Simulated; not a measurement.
# The complex Se_F-Ge_Y in YF3 (Pnma) at charge +1

How does the lattice of YF3 (Pnma) respond to Se_F-Ge_Y at charge +1, and which states lie at the filling edge? The model is a cell of 64 host atoms with 1 F and 1 Y taken out and 1 Se and 1 Ge put in.

Calculated with an electronic-structure code; plane-wave PAW DFT, PBEsol; relaxation and single points of a defect supercell at fixed charge in a uniform background.

### Step 1. The starting structure

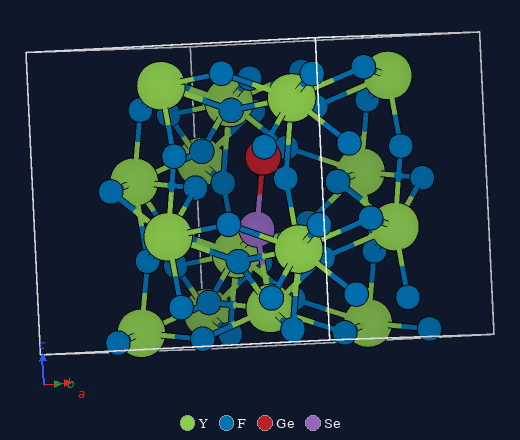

Start, viewed slightly off an axis; yttrium green, fluorine blue, germanium red, selenium purple.

The cell holds 64 atoms: 15 Y, 47 F, 1 Ge and 1 Se. Cell: a = 9.320 Å, b = 9.320 Å, c = 8.738 Å, α = 90.0°, β = 90.0°, γ = 85.6°. It derives from YF3 (space group Pnma). Nearest the centre at fractional (0.402, 0.348, 0.662): Se51 at 1.14 Å, Ge37 at 1.14 Å, F41 at 2.27 Å, F58 at 2.27 Å, F63 at 2.29 Å, F47 at 2.29 Å, F56 at 2.70 Å, F11 at 2.93 Å. The cell carries charge +1.

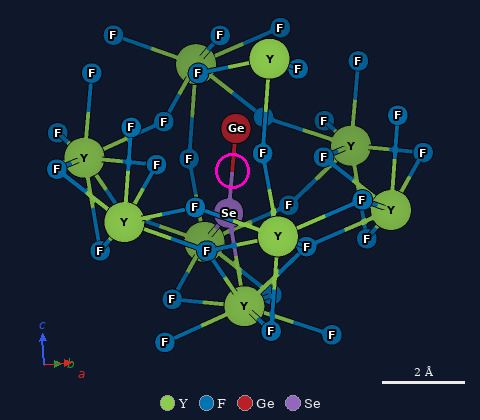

The atoms within 5 Å of the centre. A ring marks the centre wherever it is empty.

Known beforehand: the electronic dielectric constant, (2.82, 2.74, 2.68), and the static one, (10.04, 9.91, 15.72), computed on the host (DFPT, PBEsol).

The cell's shortest repeat is 8.7 Å.

The total moment is held at 1 μB.

### Step 2. Relaxation, PBEsol

The atoms start from small random displacements, which break the site symmetry. Forces are taken at the zone centre alone. The cell holds 1 electron fewer than the neutral one, with a uniform background that keeps it neutral on the whole. The electron count is odd, so at least one spin is unpaired; this run locks the moment at 1 μB.

qp1_M1.relax/input.yaml

```yaml
crystal:
  lattice:
    - [6.33103601, 6.83936156, 0.0]
    - [-6.33103601, 6.83936156, 0.0]
    - [0.0, 0.0, 8.73806166]
  atoms:
    - { symbol: "Y", position: [0.19045052, 0.55954948, 0.46932742] }
    - { symbol: "Y", position: [0.69045052, 0.05954948, 0.46932742] }
    - { symbol: "Y", position: [0.05954948, 0.19045052, 0.21932742] }
    - { symbol: "Y", position: [0.55954948, 0.69045052, 0.21932742] }
    - { symbol: "Y", position: [0.44045052, 0.30954948, 0.28067258] }
    - { symbol: "Y", position: [0.94045052, 0.80954948, 0.28067258] }
    - { symbol: "Y", position: [0.30954948, 0.94045052, 0.03067258] }
    - { symbol: "Y", position: [0.80954948, 0.44045052, 0.03067258] }
    - { symbol: F, position: [0.30095837, 0.13589914, 0.1890046] }
    - { symbol: F, position: [0.80095837, 0.63589914, 0.1890046] }
    - { symbol: F, position: [0.44904163, 0.11410086, 0.4390046] }
    - { symbol: F, position: [0.94904163, 0.61410086, 0.4390046] }
    - { symbol: F, position: [0.36410086, 0.69904163, 0.0609954] }
    - { symbol: F, position: [0.86410086, 0.19904163, 0.0609954] }
    - { symbol: F, position: [0.38589914, 0.55095837, 0.3109954] }
    - { symbol: F, position: [0.88589914, 0.05095837, 0.3109954] }
    - { symbol: F, position: [0.38655222, 0.86344778, 0.29472565] }
    - { symbol: F, position: [0.88655222, 0.36344778, 0.29472565] }
    - { symbol: F, position: [0.36344778, 0.38655222, 0.04472565] }
    - { symbol: F, position: [0.86344778, 0.88655222, 0.04472565] }
    - { symbol: F, position: [0.13655222, 0.11344778, 0.45527435] }
    - { symbol: F, position: [0.63655222, 0.61344778, 0.45527435] }
    - { symbol: F, position: [0.11344778, 0.63655222, 0.20527435] }
    - { symbol: F, position: [0.61344778, 0.13655222, 0.20527435] }
    - { symbol: F, position: [0.11410086, 0.94904163, 0.1890046] }
    - { symbol: F, position: [0.61410086, 0.44904163, 0.1890046] }
    - { symbol: F, position: [0.13589914, 0.80095837, 0.4390046] }
    - { symbol: F, position: [0.63589914, 0.30095837, 0.4390046] }
    - { symbol: F, position: [0.05095837, 0.38589914, 0.0609954] }
    - { symbol: F, position: [0.55095837, 0.88589914, 0.0609954] }
    - { symbol: F, position: [0.19904163, 0.36410086, 0.3109954] }
    - { symbol: F, position: [0.69904163, 0.86410086, 0.3109954] }
    - { symbol: "Y", position: [0.19045052, 0.55954948, 0.96932742] }
    - { symbol: "Y", position: [0.69045052, 0.05954948, 0.96932742] }
    - { symbol: "Y", position: [0.05954948, 0.19045052, 0.71932742] }
    - { symbol: "Y", position: [0.55954948, 0.69045052, 0.71932742] }
    - { symbol: Ge, position: [0.44045052, 0.30954948, 0.78067258] }
    - { symbol: "Y", position: [0.94045052, 0.80954948, 0.78067258] }
    - { symbol: "Y", position: [0.30954948, 0.94045052, 0.53067258] }
    - { symbol: "Y", position: [0.80954948, 0.44045052, 0.53067258] }
    - { symbol: F, position: [0.30095837, 0.13589914, 0.6890046] }
    - { symbol: F, position: [0.80095837, 0.63589914, 0.6890046] }
    - { symbol: F, position: [0.44904163, 0.11410086, 0.9390046] }
    - { symbol: F, position: [0.94904163, 0.61410086, 0.9390046] }
    - { symbol: F, position: [0.36410086, 0.69904163, 0.5609954] }
    - { symbol: F, position: [0.86410086, 0.19904163, 0.5609954] }
    - { symbol: F, position: [0.38589914, 0.55095837, 0.8109954] }
    - { symbol: F, position: [0.88589914, 0.05095837, 0.8109954] }
    - { symbol: F, position: [0.38655222, 0.86344778, 0.79472565] }
    - { symbol: F, position: [0.88655222, 0.36344778, 0.79472565] }
    - { symbol: Se, position: [0.36344778, 0.38655222, 0.54472565] }
    - { symbol: F, position: [0.86344778, 0.88655222, 0.54472565] }
    - { symbol: F, position: [0.13655222, 0.11344778, 0.95527435] }
    - { symbol: F, position: [0.63655222, 0.61344778, 0.95527435] }
    - { symbol: F, position: [0.11344778, 0.63655222, 0.70527435] }
    - { symbol: F, position: [0.61344778, 0.13655222, 0.70527435] }
    - { symbol: F, position: [0.11410086, 0.94904163, 0.6890046] }
    - { symbol: F, position: [0.61410086, 0.44904163, 0.6890046] }
    - { symbol: F, position: [0.13589914, 0.80095837, 0.9390046] }
    - { symbol: F, position: [0.63589914, 0.30095837, 0.9390046] }
    - { symbol: F, position: [0.05095837, 0.38589914, 0.5609954] }
    - { symbol: F, position: [0.55095837, 0.88589914, 0.5609954] }
    - { symbol: F, position: [0.19904163, 0.36410086, 0.8109954] }
    - { symbol: F, position: [0.69904163, 0.86410086, 0.8109954] }
  host:
    repeats: [1, 1, 2]
    atoms:
      - { symbol: "Y", position: [0.19045052, 0.55954948, 0.93865484] }
      - { symbol: "Y", position: [0.69045052, 0.05954948, 0.93865484] }
      # ... 30 more atoms of the perfect host
total_charge: 1
basis:
  ecutwfc: 420
  xc_grid: 2
hamiltonian:
  xc: pbesol
kpoints:
  mp_grid: { grid: [1, 1, 1] }
magnetization:
  spin_polarized: true
  initial_magnetization: 1
  spin_locking: { lock_magnetization: hard }
scf:
  occupations: { method: fixed }
  max_iter: 80
output:
  forces: true
  charged_corrections:
    epsilon: [2.82, 2.74, 2.68]
    static_epsilon: [10.04, 9.91, 15.72]
    defect_position: [0.402248, 0.347752, 0.66232]
relax:
  f_tol: 0.02
  max_steps: 80
  random_displacement: { seed: 5188 }
checkpoint:
  write: "../qp1_M1.relax.run"
  compress: false
  write_wavefunctions: true
  write_every: 100000
```

Launch:

```sh
> dft run input.yaml --threads 4 --pin off --max-ram 6594MiB --backend cpu --events-out ev --progress --plain --runs-dir out
```

Numbers of over 12 decimals in the logs are rounded to 6 here.

Output:

```text
[... repeated set-up lines and file paths are left out, and long positions are rounded to six places ...]
Engine: dft, aarch64-unknown-linux-gnu
Pseudopotentials: kind: paw
Pseudopotential: Y, paw, valence charge 11, recommended cutoff 420 eV (normal), Y.paw
Pseudopotential: F, paw, valence charge 7, recommended cutoff 420 eV (normal), F.paw
Pseudopotential: Ge, paw, valence charge 14, recommended cutoff 420 eV (normal), Ge.paw
Pseudopotential: Se, paw, valence charge 16, recommended cutoff 420 eV (normal), Se.paw
Functional definition: PBEsol
  exchange = pbesol_x
  correlation = pbesol_c
Crystal: 64 atoms, lattice volume = 756.720 Å³
Basis set: ecut = 420 eV, 14795 PW (Γ), exchange–correlation on 128×128×120 points (8 copies of the dense FFT grid, shifted against one another)
Bands: 326, of which v1, the nominal top of the filled ones, is band 262 counted from 1 (261 counted from 0)
Symmetry: 1 space group operations
k-points: 1
Non-local potential: Y, projectors of the file, l = 0: 3, l = 1: 2, l = 2: 2, l = 3: 1
Non-local potential: F, projectors of the file, l = 0: 2, l = 1: 2, l = 2: 1
Non-local potential: Ge, projectors of the file, l = 0: 2, l = 1: 2, l = 2: 3, l = 3: 1
Non-local potential: Se, projectors of the file, l = 0: 2, l = 1: 2, l = 2: 3, l = 3: 1
PAW form: soft (Blöchl's): semilocal exchange-correlation on the pseudo side does not see the compensation charge
PAW frozen core: Y, regenerated for the run's functional, and the local potential with it (the file was generated under x = pbe(κ = 0.804, μ = 0.219515), c = pbe(β = 0.066725))
PAW frozen core: F, regenerated for the run's functional, and the local potential with it (the file was generated under x = pbe(κ = 0.804, μ = 0.219515), c = pbe(β = 0.066725))
PAW frozen core: Ge, regenerated for the run's functional, and the local potential with it (the file was generated under x = pbe(κ = 0.804, μ = 0.219515), c = pbe(β = 0.066725))
PAW frozen core: Se, regenerated for the run's functional, and the local potential with it (the file was generated under x = pbe(κ = 0.804, μ = 0.219515), c = pbe(β = 0.066725))
PAW one-centre angular grid: Y, 590 points (default); XC on 64 Gauss nodes
PAW one-centre angular grid: F, 110 points (default); XC on 64 Gauss nodes
PAW one-centre angular grid: Ge, 590 points (default); XC on 64 Gauss nodes
PAW one-centre angular grid: Se, 590 points (default); XC on 64 Gauss nodes
Initial density: superposition of atomic densities (chi_scale 0.1, normalization cell, long waves kept (reshape's long-wave potential 0.52 eV rms))
Starting moments: Σ|m| = 1 μB on 64 of 64 sites
Initial wavefunctions: pseudopotential atomic-orbital guess
Functional: x = pbesol(κ = 0.804, μ = 0.123457), c = pbesol(β = 0.046)
SCF iter   1: F=—  HF=-104382.886941 eV  |F-HF|=—  |Δ(HF+E_count)|=         —  Δρ=6.16e-2 (↑5.92e-2 ↓6.16e-2)  dr2=1.36e2  dr2_m=2.10e-1  M=1.000 μB ∫|m|=1.076 μB  β_m=0.30  ethr=3.10e-3  ⟨swp⟩=5.0  Hψ=2206  notcnv=0  defer=124
preconditioner: auto → Resta (q_TF=auto, 2.565 Å⁻¹)  ε∞=4.5  [insulator: Δε(μ)=0.103 eV  Ē_g=15.765 eV  n_scr=218 (ndim 8)  ℏωp=29.4 eV  f_vac=0.000  ε∞_Penn≈4.5]
spin=Collinear: Resta preconditioning applied to the charge; magnetization (m = ρ↑ − ρ↓) channel mixes plain (no charge-response kernel on spin).
SCF iter   2: F=—  HF=-104356.431070 eV  |F-HF|=—  |Δ(HF+E_count)|=    2.65e1  Δρ=2.75e-2 (↑2.45e-2 ↓2.75e-2)  dr2=3.55e1  dr2_m=2.13e-1  M=1.000 μB ∫|m|=1.069 μB  β_m=0.40  ethr=3.10e-3  ⟨swp⟩=3.5  Hψ=1239  notcnv=0  defer=123
SCF iter   3: F=—  HF=-104348.948334 eV  |F-HF|=—  |Δ(HF+E_count)|=    7.48e0  Δρ=1.70e-2 (↑1.19e-2 ↓1.70e-2)  dr2=6.58e0  dr2_m=2.41e-1  M=1.000 μB ∫|m|=1.155 μB  β_m=0.46  ethr=3.10e-3  ⟨swp⟩=3.0  Hψ=1016  notcnv=0  defer=124
SCF iter   4: F=—  HF=-104347.501189 eV  |F-HF|=—  |Δ(HF+E_count)|=    1.45e0  Δρ=7.94e-3 (↑6.39e-3 ↓7.94e-3)  dr2=1.84e0  dr2_m=8.28e-2  M=1.000 μB ∫|m|=1.141 μB  β_m=0.61  ethr=1.26e-3  ⟨swp⟩=2.0  Hψ=1229  notcnv=0  defer=123
SCF iter   5: F=—  HF=-104347.130780 eV  |F-HF|=—  |Δ(HF+E_count)|=   3.70e-1  Δρ=2.55e-3 (↑2.27e-3 ↓2.55e-3)  dr2=1.93e-1  dr2_m=2.17e-3  M=1.000 μB ∫|m|=1.138 μB  β_m=0.66  ethr=3.53e-4  ⟨swp⟩=3.0  Hψ=1053  notcnv=0  defer=125
SCF iter   6: F=—  HF=-104347.139292 eV  |F-HF|=—  |Δ(HF+E_count)|=   8.51e-3  Δρ=1.20e-3 (↑1.17e-3 ↓1.20e-3)  dr2=3.63e-2  dr2_m=1.38e-4  M=1.000 μB ∫|m|=1.140 μB  β_m=0.71  ethr=3.69e-5  ⟨swp⟩=3.0  Hψ=994  notcnv=0  defer=125
SCF iter   7: F=—  HF=-104347.146411 eV  |F-HF|=—  |Δ(HF+E_count)|=   7.12e-3  Δρ=7.25e-4 (↑7.16e-4 ↓7.25e-4)  dr2=1.11e-2  dr2_m=2.15e-5  M=1.000 μB ∫|m|=1.138 μB  β_m=0.66  ethr=6.94e-6  ⟨swp⟩=3.0  Hψ=1062  notcnv=0  defer=125
SCF iter   8: F=—  HF=-104347.147156 eV  |F-HF|=—  |Δ(HF+E_count)|=   7.45e-4  Δρ=1.83e-4 (↑1.76e-4 ↓1.83e-4)  dr2=7.35e-4  dr2_m=8.51e-6  M=1.000 μB ∫|m|=1.138 μB  β_m=0.79  ethr=2.13e-6  ⟨swp⟩=2.0  Hψ=1005  notcnv=0  defer=125
SCF iter   9: F=—  HF=-104347.149271 eV  |F-HF|=—  |Δ(HF+E_count)|=   2.12e-3  Δρ=1.15e-4 (↑1.04e-4 ↓1.15e-4)  dr2=2.33e-4  dr2_m=1.48e-6  M=1.000 μB ∫|m|=1.138 μB  β_m=0.69  ethr=1.41e-7  ⟨swp⟩=2.0  Hψ=1058  notcnv=0  defer=124
[...]
relax step  10: F+E_penalty+E_count = -104353.48003685 eV  Δ(F+E_penalty+E_count) = -9.778e-2 eV  max|allowed force component| = 3.095e-1 eV/Å  Δτ_max = 0.0977 Å  (6 SCF iters, dr2 threshold 1.00e-4 eV, accepted)
relax step  11: F+E_penalty+E_count = -104353.46429141 eV  Δ(F+E_penalty+E_count) = +1.575e-2 eV  max|allowed force component| = 1.041e0 eV/Å  Δτ_max = 0.1465 Å  (6 SCF iters, dr2 threshold 4.81e-5 eV, rejected (line search))
relax step  12: F+E_penalty+E_count = -104353.53923013 eV  Δ(F+E_penalty+E_count) = -5.919e-2 eV  max|allowed force component| = 1.513e-1 eV/Å  Δτ_max = 0.0733 Å  (9 SCF iters, accepted)
relax step  13: F+E_penalty+E_count = -104353.53999535 eV  Δ(F+E_penalty+E_count) = -7.652e-4 eV  max|allowed force component| = 4.827e-1 eV/Å  Δτ_max = 0.0454 Å  (6 SCF iters, dr2 threshold 5.47e-6 eV, accepted)
relax step  14: F+E_penalty+E_count = -104353.54922464 eV  Δ(F+E_penalty+E_count) = -9.229e-3 eV  max|allowed force component| = 2.203e-2 eV/Å  Δτ_max = 0.0220 Å  (5 SCF iters, dr2 threshold 5.57e-5 eV, accepted)
relax step  15: F+E_penalty+E_count = -104353.54922552 eV  Δ(F+E_penalty+E_count) = -8.721e-7 eV  max|allowed force component| = 2.091e-2 eV/Å  Δτ_max = 0.0000 Å  (4 SCF iters, accepted)
[...]
relax step  16: F+E_penalty+E_count = -104353.54940292 eV  Δ(F+E_penalty+E_count) = -1.774e-4 eV  max|allowed force component| = 1.114e-2 eV/Å  Δτ_max = 0.0041 Å  (5 SCF iters, accepted)
NSCF: frozen V_eff on 1 k-points
the band table was solved once a step of the walk had ended and its energy, with any forces and stress, was formed, with the checks that follow a solve (2650 applications of the Hamiltonian). They found nothing against the state; [...]
SCF converged after 5 iterations
Magnetization: 1.0000 μB (262.0000 up, 261.0000 down)
Absolute magnetization: 1.0910 μB (∫|ρ↑−ρ↓|, with the PAW one-centre terms)
Spin contamination: 0.0025 ħ² per cell (⟨S²⟩ above its minimum at these occupations)
Per-site moments (μB) at R_I (Å): [(-0.00137247, 0.918609), (8.98371056951149e-5, 0.897994), (2.2316104042878182e-5, 0.924571), [... 61 left out ...]
Free energy (F): -104353.549403 eV
Harris-Foulkes:  -104353.549403 eV  (|F-HF|=1.08e-8)
Internal energy: -104353.549403 eV  (E = F + TS)
E sigma→0 (E₀):  -104353.549403 eV
Fermi energy:    8.224096 (↑ 8.224096, ↓ 8.022167) eV
--- Per-component energies (eV) ---
  E_band       = -2899.598965
  E_kinetic    = 14516.990074
  E_local      = -36647.014674  (includes V_loc(G=0)·N_el)
  E_nonlocal   = 4063.724952
  E_hartree    = 13558.413568
  E_xc         = -6471.365843
  E_vxc        = -7931.716378  (∫ρ·V_xc dr)
  E_paw        = -54557.600159  (= ΣΔE_a)
  E_vpaw       = -4018.507510  (= ΣTr[D̂ρ^β])
  E_aug_tail   = 0.095979  (compensation charges beyond the density's cutoff)
  E_ewald      = -38822.946083
  E_core_change = 6.152782  (= ΣΔE_core)
  E_smearing   = -0.000000  (= −TS)
  E_closure    = -0.000000  (closes the sum)
  E_deformation_potential = 16.985463  (in the stress; not in F)
  Σ components = -104353.549403   (vs F -104353.549403, Δ=0.00e0)
--- Forces (eV/Å), atoms counted from 1 ---
  atom   1  Y      0.00306295    -0.00081790     0.00658461
  atom   2  Y     -0.00405328     0.00077964     0.00189127
  [... 8 atoms left out ...]
  atom  11  F      0.00105155     0.00048742    -0.00179843
  [... 16 atoms left out ...]
  atom  28  F      0.00047013    -0.00053790    -0.00166200
  [... 8 atoms left out ...]
  atom  37  Ge    -0.00128223     0.00093209    -0.00758215
  [... 3 atoms left out ...]
  atom  41  F      0.00054832    -0.00024651     0.00104159
  [... 5 atoms left out ...]
  atom  47  F      0.00036640     0.00239049    -0.00016948
  [... 3 atoms left out ...]
  atom  51  Se    -0.00269420    -0.00021159    -0.00508817
  [... 4 atoms left out ...]
  atom  56  F      0.00059984    -0.00015693     0.00274962
  [... 1 atom left out ...]
  atom  58  F     -0.00008977     0.00003329     0.00057553
  [... 4 atoms left out ...]
  atom  63  F      0.00206558    -0.00191772     0.00029548
  [... 1 atom left out ...]
  max |Σ_I F_I| component: 9.67e-5 eV/Å
--- Charged-cell corrections in eV (Makov–Payne, q = +1.000 e, ε = [10.040, 9.910, 15.720]) ---
  F (periodic)     = -104353.549403  (uncorrected; the corrections below are reported, never added to it)
  E_corr1          = +0.187644  (monopole, q²α_M/2ε̄L, of the cell on which ε is isotropic)
  F Makov-Payne    = -104353.361759  (F + E_corr1; no measured alignment; for a localised charge, not one spread in a band: unchecked)
  no potential alignment in this run, which stands beside a crystal: run the host's input off dft write-host-input, and read the two finished runs by dft place-levels (neither reads a slab, a wire or a sheet, whose cell leaves a vacuum)
--- Band table (eV) ---
  k-point 0 ↑: bands = ["-38.8438", "-38.8368", "-38.6177", "-38.5618", [... 318 left out ...] "15.7745", "15.8597", "15.8703", "15.8994"]
  k-point 0 ↓: bands = ["-38.7100", "-38.7001", "-38.5328", "-38.4860", [... 318 left out ...] "15.7767", "15.8636", "15.8756", "15.9084"]
--- Relaxed structure (16 steps of the walk, 14 accepted, 0 SCFs on fresh bases) ---
  F+E_penalty+E_count = -104353.54940292 eV   max|allowed force component| = 1.114e-2 eV/Å
  atoms:
    - { symbol: Y, position: [0.185038, 0.565202, 0.464255] }
    - { symbol: Y, position: [0.694963, 0.055263, 0.481170] }
    [... 8 atoms left out ...]
    - { symbol: F, position: [0.459720, 0.096614, 0.420857] }
    [... 16 atoms left out ...]
    - { symbol: F, position: [0.653637, 0.290499, 0.420820] }
    [... 8 atoms left out ...]
    - { symbol: Ge, position: [0.421297, 0.328873, 0.849584] }
    [... 3 atoms left out ...]
    - { symbol: F, position: [0.290593, 0.126424, 0.679774] }
    [... 5 atoms left out ...]
    - { symbol: F, position: [0.398545, 0.538893, 0.839942] }
    [... 3 atoms left out ...]
    - { symbol: Se, position: [0.397411, 0.352880, 0.589767] }
    [... 4 atoms left out ...]
    - { symbol: F, position: [0.633638, 0.116589, 0.713917] }
    [... 1 atom left out ...]
    - { symbol: F, position: [0.623879, 0.459625, 0.679839] }
    [... 4 atoms left out ...]
    - { symbol: F, position: [0.211274, 0.351717, 0.839883] }
    [... 1 atom left out ...]
```

It took 2.3 min on 4 threads of Arm Neoverse V2, shared host; peak memory 1.7 GiB.

Relaxation path:

```
step  energy less that of the first step (eV)  largest force component (eV/Å)
   1                                   0.0000                         12.5571
   2                                  -3.7235                          2.5882
   3                                  -5.0344                          1.7276
   4                                  -5.6936                          2.0848
   5                                  -5.9144                          0.8453
   6                                  -6.0323                          0.3267
   7                                  -6.1442                          0.4589
   8                                  -6.1182                          1.0994
   9                                  -6.2330                          0.4365
  10                                  -6.3307                          0.3095
  11                                  -6.3150                          1.0413
  12                                  -6.3899                          0.1513
  13                                  -6.3907                          0.4827
  14                                  -6.3999                          0.0220
  15                                  -6.3999                          0.0209
  16                                  -6.4001                          0.0111
```

Relaxation steps 8, 11 were tried and not accepted.

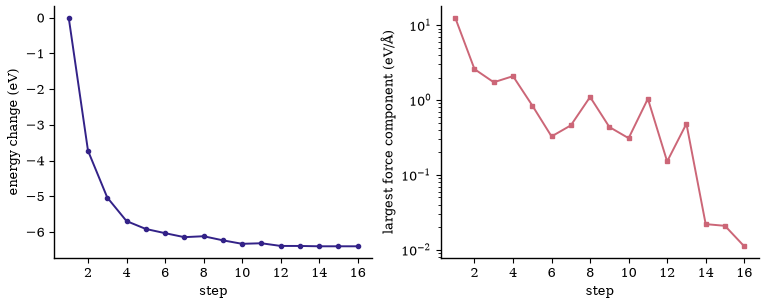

Energy and largest force along the relaxation.

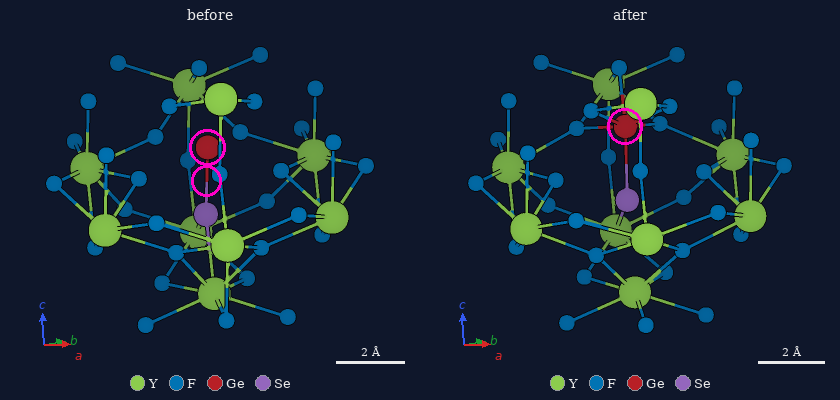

Before and after: the atoms that start within 5 Å of the centre. Ge37, which moves most, is ringed if it is among them. A ring with no atom in it marks the empty centre.

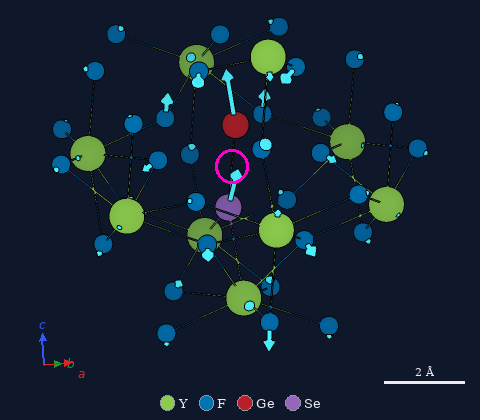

Displacements in the relaxation from the typed sites near the centre, exaggerated, the mean shift taken out; the longest in the cell stands for 0.65 Å. A ring marks the centre wherever it is empty.

The atoms that moved most (Å, from the sites as typed, ahead of the random displacement, the mean shift of all atoms taken out):

```
atom      dx      dy      dz  length
Ge37  -0.253   0.000   0.598   0.649
Se51   0.419   0.000   0.389   0.572
 F60  -0.307  -0.071  -0.160   0.353
 F43  -0.306   0.071  -0.160   0.353
 F24  -0.076   0.000  -0.286   0.296
 F47   0.147   0.002   0.248   0.289
 F63   0.147  -0.003   0.248   0.288
 F56   0.245   0.000   0.071   0.255
```

The largest force component ends at 0.0111 eV/Å, within the tolerance of 0.02 eV/Å. The energy fell by 6.40 eV, counted from the randomly displaced start.

The atoms nearest to the centre after the run:

```
atom  distance (Å)
Se51         0.637
Ge37         1.654
 F63         2.359
 F47         2.361
 F41         2.386
 F58         2.389
 F43         2.959
 F60         2.960
 F56         2.963
```

Among the atoms that came to bonding distance: F19–Ge37 1.89 Å (from 2.50).

(Continued in part 2 of 3.)

[Logs are printed without paths, hosts, clocks, repeated set-up lines and the standing remarks that a program may print on its own settings, such as how far it seeks lower states.]

[Hosts, paths, dates, database ids (printed as entryN), source tags and the programs' standing remarks are cut or masked in the printed files.]

[A defect's name tells the site on which it was built; relaxed atoms can leave that site.]

[For some hosts the program warned that the k-mesh of the response run may be too coarse for force constants and the static dielectric constant; such warnings are not shown here.]
